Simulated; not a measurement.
# LiCaF3: what the settings do to the optical spectrum

Aim: to see which settings the spectrum of LiCaF3 depends on, and what each costs.

Calculated with an electronic-structure code; DFT, PBE, plane-wave PAW, default files, scalar-relativistic, independent-particle optical response without local fields.

## Step 1: Set-up

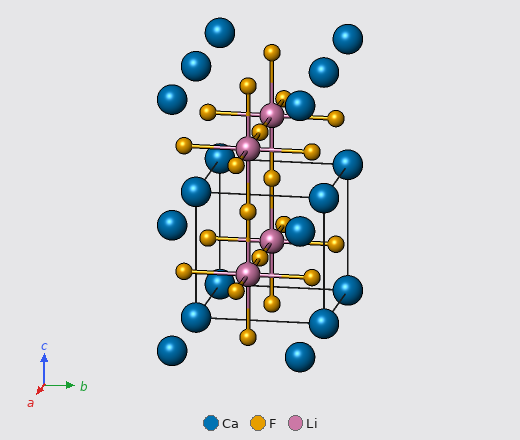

The cell as given, slightly off an axis (calcium blue, fluorine orange, lithium pink). 2×1×2 cells are drawn. Some periodic images of atoms are drawn too.

## Step 2: Spectrum

The spectrum is a sum over vertical transitions between filled and empty bands at the fixed density, so many empty bands are needed.

input.yaml

```yaml
crystal:
  lattice:
    - [3.761244, 0.0, 0.0]
    - [0.0, 3.761244, 0.0]
    - [0.0, 0.0, 3.761244]
  atoms:
    - { symbol: Ca, position: [0.0, 0.0, 0.0] }
    - { symbol: F, position: [0.5, 0.0, 0.5] }
    - { symbol: F, position: [0.5, 0.5, 0.0] }
    - { symbol: F, position: [0.0, 0.5, 0.5] }
    - { symbol: Li, position: [0.5, 0.5, 0.5] }
kpoints:
  mp_grid: { grid: [6, 6, 6] }
scf:
  occupations: { method: fixed }
hamiltonian:
  xc: pbe
  pseudopotentials: { kind: paw }
output:
  optics:
    e_range: [0, 30]
    de: 0.05
    sigma: 0.1
    nscf_kmesh: { grid: [7, 7, 7] }
    bands: auto
```

Run with:

```console
$ dft run input.yaml --threads 2 --pin off --max-ram 5120MiB --backend cpu --events-out ev --progress --plain --runs-dir out
```

Numbers of over 12 decimals in the logs are rounded to 6 here.

The program printed:

```text
[...]
Crystal: 5 atoms, lattice volume = 53.210 Å³
Basis set: ecut = 420 eV, 1021 PW (Γ)
Bands: 22, of which v1, the nominal top of the filled ones, is band 17 counted from 1 (16 counted from 0)
[...]
Space group: Pm-3m (ITA 221), of the structure as read, at distance tolerance 3.8e-5 Å
k-points: 20 of 216
[...]
preconditioner: auto → Resta (q_TF=auto, 2.532 Å⁻¹)  ε∞=3.8  [insulator: Δε(μ)=6.464 eV  Ē_g=16.626 eV  n_scr=18 (ndim 8)  ℏωp=27.9 eV  f_vac=0.005  ε∞_Penn≈3.8]
[...]
SCF 1 converged in 9 iterations: F = -4455.069929 eV  dr2 = 2.86e-12
[...]
SCF converged after 9 iterations
Free energy (F): -4455.069929 eV
[...]
Fermi energy:    3.987768 eV
[...]
(head of the table of spectra)
# eps_inf(xx yy zz) = 2.493870 2.493870 2.493870
# eps_inf_bands = all
# eps_inf_summed_bands(xx yy zz) = 2.467707 2.467707 2.467707
# eps_inf_completed(xx yy zz) = 2.493870 2.493870 2.493870
# k_sum = mesh_cells
# eps2_relative_error = 0.0005
# eps_inf_relative_error = 0.0038
# f_sum_n_eff(xx yy zz) = 22.664354 22.664354 22.664354 of n_electrons = 34.000000
# f_sum_n_eff_momentum_only(xx yy zz) = 17.646543 17.646543 17.646543
# n_bands = 77
# n_bands_set_by = photon_energy
# valid_up_to_ev = 55.507351
# evaluated_top_ev = 100.350000
# all_electron_strengths = true
# band_completion = completed
# lanczos_steps = 5
# wanted_up_to_ev = 38.587163
# change_inside_cells = 0.0002 (estimated)
```

The job ended after 31 s (2 threads of Arm Neoverse V1, shared host; peak memory 0.69 GiB).

This step gave:

- electronic dielectric constant ε∞, mean over x, y and z (by symmetry where fewer were run): 2.494
- absorption onset, first axis (α over 10⁴ cm⁻¹, or the direct gap if that lies higher): 6.949 eV
- main peak of Im epsilon, first axis: 27.03 eV
- least direct gap on the mesh: 6.600 eV
- bands summed: 77
- spectra valid up to: 55.5074 eV
- program's estimate of the k-sum error in Im epsilon: 0.05 %
- electrons in the f-sum: 22.66

The Im ε, any direction has structure finer than the step of the table below, so its rows give means over 2 eV, whole bins alone (the curve runs from 0 to 30 eV). Peaks (eV: height): 8.2: 5.49, 9.1: 3.17, 19.1: 1.89, 27.1: 6.03.

The Im ε, any direction by photon energy; means over each step:

| photon energy (eV) | Im ε, any direction |
| --- | --- |
| 4 | 0 |
| 6 | 0.00561 |
| 8 | 2.40 |
| 10 | 2.17 |
| 12 | 0.590 |
| 14 | 0.710 |
| 16 | 0.659 |
| 18 | 1.47 |
| 20 | 1.53 |
| 22 | 1.23 |
| 24 | 0.577 |
| 26 | 2.73 |
| 28 | 1.78 |

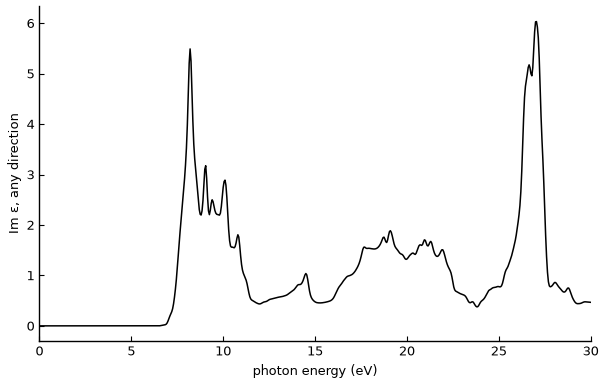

Im ε, any direction, plotted against photon energy.

## Step 3: Settings drawn wide

A setting or two is moved away from the usual value to see whether the spectrum cares.

Changes to input.yaml since step 2:

```diff
@@ -12,5 +12,5 @@
 kpoints:
-  mp_grid: { grid: [6, 6, 6] }
+  mp_grid: { grid: [4, 4, 4] }
 scf:
-  occupations: { method: fixed }
+  occupations: { method: tetrahedron }
 hamiltonian:
```

The program printed:

```text
band count auto-derived: 23 (N_el = 34.0; filled up to band 17; 22 by the electrons, moments and atoms)
[...]
Crystal: 5 atoms, lattice volume = 53.210 Å³
Basis set: ecut = 420 eV, 1021 PW (Γ)
Bands: 23, of which v1, the nominal top of the filled ones, is band 17 counted from 1 (16 counted from 0)
Symmetry: 48 space group operations
[...]
k-points: 10 of 64
[...]
SCF iter   1: F=—  HF=-4455.069511 eV  |F-HF|=—  |Δ(HF+E_count)|=         —  Δρ=1.75e-3  dr2=8.16e-4  ethr=1.77e-3  ⟨swp⟩=8.1  Hψ=1333  notcnv=0
[...]
SCF iter  10: F=-4455.069679 eV  HF=-4455.069679 eV  |F-HF|=0.00e0  |Δ(HF+E_count)|=  6.37e-12  Δρ=9.61e-9  dr2=2.35e-14  ethr=1.00e-12  ⟨swp⟩=3.6  Hψ=572  notcnv=0
SCF 1 converged in 10 iterations: F = -4455.069679 eV  dr2 = 2.35e-14
[...]
NSCF: frozen V_eff on 20 k-points
[...]
output.optics: what the bands over the 77 summed would add to eps1, eps2 and the energy-loss function is held between a lower and an upper bound (5 Lanczos steps). eps1, eps2 and their loss function (loss_summed_bands) are given on every row as the summed bands alone make them. Along an axis, on a row where the two bounds hold the loss function to about 1 % of the greater of itself and 0.5 % of |1/eps|, its cell (loss_completed) is given, with the completed eps1 and eps2 that it is formed of (a cell that is left empty reads nan in the table and null in the record). The two bounds hold it so along every axis on all 601 rows up to 30.000 eV. [rest of the remark cut]
SCF converged after 10 iterations
Stability not checked: this state was not tested for a lower state beside it, because cold or Methfessel-Paxton smearing, or corrected tetrahedra, fill the levels in a way that the test cannot read (fill_not_monotonic; see scf.lower_state_search)
Free energy (F): -4455.069679 eV
[...]
Internal energy: -4455.069679 eV  (E = F + TS)
E sigma→0 (E₀):  -4455.069679 eV
Fermi energy:    3.987778 eV
[...]
--- Band table (eV; the first three rows and the last of 10) ---
  k-point 0: bands = [... 13 lower, 3.1733, 3.8750, 3.8750, 3.8750, 10.4753, 10.4753, 10.8567, 12.0596, ... 2 higher]
  k-point 1: bands = [... 13 lower, 2.9996, 3.3805, 3.7238, 3.7238, 11.0092, 11.0347, 12.0575, 12.1293, ... 2 higher]
  k-point 2: bands = [... 13 lower, 2.8102, 2.8107, 3.5719, 3.5719, 11.5303, 11.6344, 12.2013, 12.7971, ... 2 higher]
  k-point 9: bands = [... 13 lower, 3.8648, 3.9878, 3.9878, 3.9878, 11.4583, 11.4583, 11.4583, 12.8418, ... 2 higher]
```

It took 30 s on 2 threads; peak memory 0.69 GiB.

Reading the cycles: dr2 is the Hartree energy of the density residual (eV), the measure of convergence; HF is the Harris–Foulkes estimate of the energy, which meets the free energy F at convergence.

The run finished with changed settings (scf.occupations.method = "tetrahedron" and kpoints.mp_grid.grid = [4, 4, 4]); it serves as a test.

ε∞ stays at 2.49, the least direct gap stays at 6.60 eV, the onset stays at 6.95 eV and the main peak stays at 27.0 eV, at about the same cost.

The Im ε, sound run = this run has structure finer than the step of the table below, so its rows give means over 2 eV, whole bins alone (the curve runs from 0 to 30 eV). Peaks (eV: height): 8.2: 5.49, 9.1: 3.17, 19.1: 1.89, 27.1: 6.03.

The runs together. The Im ε, sound run = this run by photon energy; means over each step:

| photon energy (eV) | Im ε, sound run = this run |
| --- | --- |
| 4 | 0 |
| 6 | 0.00561 |
| 8 | 2.40 |
| 10 | 2.17 |
| 12 | 0.590 |
| 14 | 0.710 |
| 16 | 0.659 |
| 18 | 1.47 |
| 20 | 1.53 |
| 22 | 1.23 |
| 24 | 0.577 |
| 26 | 2.73 |
| 28 | 1.78 |

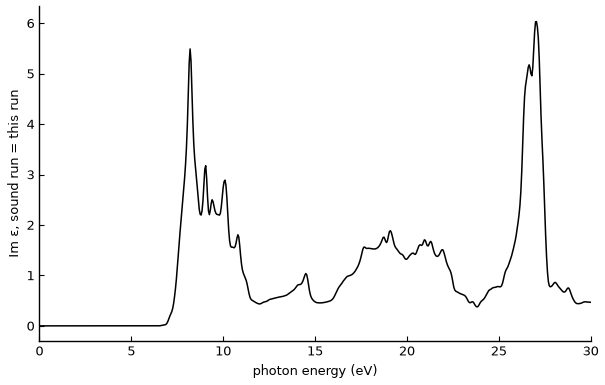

Im ε, sound run = this run against photon energy.

## Step 4: Settings drawn wide

The geometry of step 2 again, with the threshold changed.

Changes to input.yaml since step 3:

```diff
@@ -12,5 +12,6 @@
 kpoints:
-  mp_grid: { grid: [4, 4, 4] }
+  mp_grid: { grid: [6, 6, 6] }
 scf:
-  occupations: { method: tetrahedron }
+  occupations: { method: fixed }
+  convergence: { dr2_threshold: 1.0e-11 }
 hamiltonian:
```

The program printed:

```text
[...]
Crystal: 5 atoms, lattice volume = 53.210 Å³
Basis set: ecut = 420 eV, 1021 PW (Γ)
Bands: 22, of which v1, the nominal top of the filled ones, is band 17 counted from 1 (16 counted from 0)
[...]
k-points: 20 of 216
[...]
SCF 1 converged in 9 iterations: F = -4455.069929 eV  dr2 = 2.86e-12
[...]
SCF converged after 9 iterations
Free energy (F): -4455.069929 eV
[...]
Fermi energy:    3.987768 eV
[...]
(head of the table of spectra)
# eps_inf(xx yy zz) = 2.493870 2.493870 2.493870
# eps_inf_bands = all
# eps_inf_summed_bands(xx yy zz) = 2.467707 2.467707 2.467707
# eps_inf_completed(xx yy zz) = 2.493870 2.493870 2.493870
# k_sum = mesh_cells
# eps2_relative_error = 0.0005
# eps_inf_relative_error = 0.0038
# f_sum_n_eff(xx yy zz) = 22.664354 22.664354 22.664354 of n_electrons = 34.000000
# f_sum_n_eff_momentum_only(xx yy zz) = 17.646543 17.646543 17.646543
# n_bands = 77
# n_bands_set_by = photon_energy
# valid_up_to_ev = 55.507351
# evaluated_top_ev = 100.350000
# all_electron_strengths = true
# band_completion = completed
# lanczos_steps = 5
# wanted_up_to_ev = 38.587163
# change_inside_cells = 0.0002 (estimated)
```

It took 30 s on 2 threads; peak memory 0.7 GiB.

The Im ε has structure finer than the step of the table below, so its rows give means over 2 eV, whole bins alone (the curve runs from 0 to 30 eV). Peaks (eV: height): base run 8.2: 5.49, 9.1: 3.17, 19.1: 1.89, 27.1: 6.03; settings drawn wide 8.2: 5.49, 9.1: 3.17, 19.1: 1.89, 27.1: 6.03.

The runs together. The Im ε by photon energy; means over each step:

| photon energy (eV) | base run | settings drawn wide |
| --- | --- | --- |
| 4 | 0 | 0 |
| 6 | 0.00561 | 0.00561 |
| 8 | 2.40 | 2.40 |
| 10 | 2.17 | 2.17 |
| 12 | 0.590 | 0.590 |
| 14 | 0.710 | 0.710 |
| 16 | 0.659 | 0.659 |
| 18 | 1.47 | 1.47 |
| 20 | 1.53 | 1.53 |
| 22 | 1.23 | 1.23 |
| 24 | 0.577 | 0.577 |
| 26 | 2.73 | 2.73 |
| 28 | 1.78 | 1.78 |

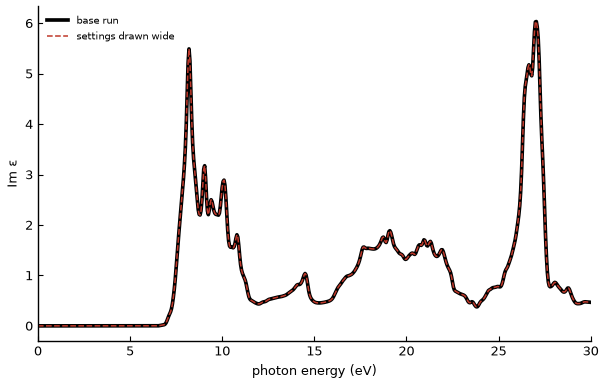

Im ε, plotted against photon energy.

ε∞ stays at 2.49, the least direct gap stays at 6.60 eV, the onset stays at 6.95 eV and the main peak stays at 27.0 eV, at about the same cost.

## Step 5: Summary of results

```json
{"electronic dielectric constant ε∞, mean over x, y and z (by symmetry where fewer were run) (independent particles)": "2.49", "absorption onset, first axis (α over 10⁴ cm⁻¹, or the direct gap if that lies higher)": "6.95 eV", "main peak of Im epsilon, first axis": "27.0 eV"}
```

ε∞ changes by under 1 % in “settings drawn wide”. The absorption coefficient passes 10⁴ cm⁻¹ at 6.95 eV, in the ultraviolet, so the visible is passed. Excitons and phonon-assisted transitions are missing, and so are local fields; PBE gaps are as a rule too small, which pulls the onset down and ε∞ up. In the base run ε includes the program's bounded estimate of what the bands above those summed add.

[Logs are printed without paths, hosts, clocks, repeated set-up lines and the standing remarks that a program may print on its own settings, such as how far it seeks lower states.]

[Hosts, paths, dates, database ids (printed as entryN), source tags and the programs' standing remarks are cut or masked in the printed files.]
